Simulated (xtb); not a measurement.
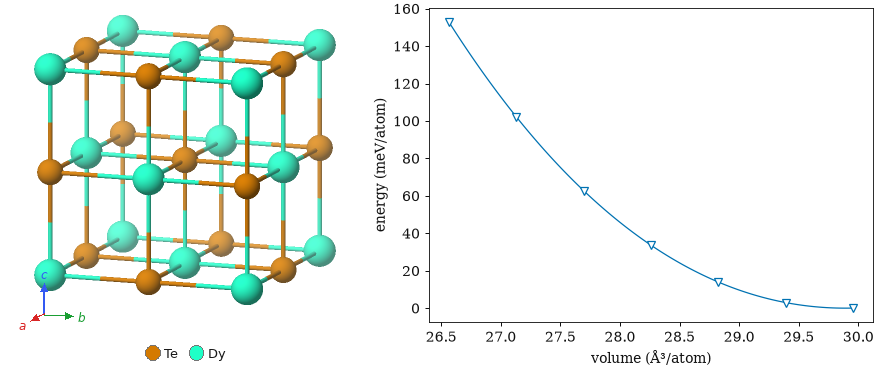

The figure shows the energy against volume for DyTe, space group Fm-3m (No. 225). The conventional cell is drawn beside the plot.

Cell as given: a = 8.615 Å, b = 8.615 Å, c = 8.615 Å, α = 60.00°, β = 60.00°, γ = 60.00°; 16 atoms.

How it was computed, with xtb 6.7.1: interatomic potential or force field; energies at scaled volumes of the given cell, shape and fractions fixed, counted from the fit's minimum, third-order Birch-Murnaghan fit.

| setting | value |
| --- | --- |
| method | GFN-FF |
| potentials | GFN FF |

This calculation gives: equilibrium volume 29.89 Å³/atom and bulk modulus 112 GPa.

Now Dy is replaced by Ce on all its sites, which gives CeTe in the same structure. What happens?

The equilibrium volume rises from 29.89 to 32.31 Å³/atom (+8.1 %) and the bulk modulus hardly changes (112 and 111 GPa).

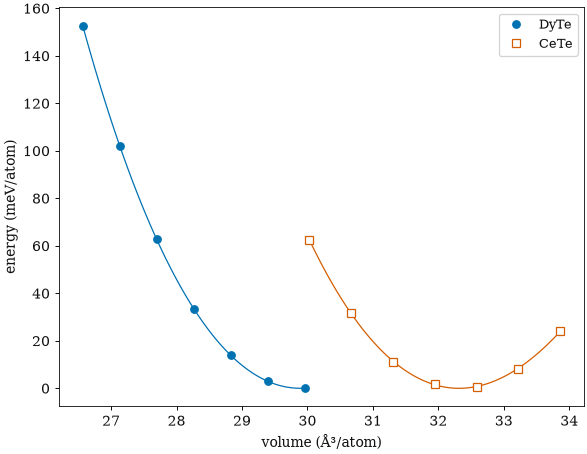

The two results together.

For DyTe, limits of the calculation: the fit and the printed pressures don't fully agree, or the minimum lies near the end of the range; periodic GFN-FF energy per atom depends on the supercell.

For CeTe, limits of the calculation: periodic GFN-FF energy per atom depends on the supercell.

V0 and the bulk modulus come from third-order Birch–Murnaghan fits.

Cost: two timed runs behind this took 0.52 s of wall time each, on one thread of Arm Neoverse N1. Launch command: `xtb coord --gfnff --grad`. The hosts were shared with other jobs.
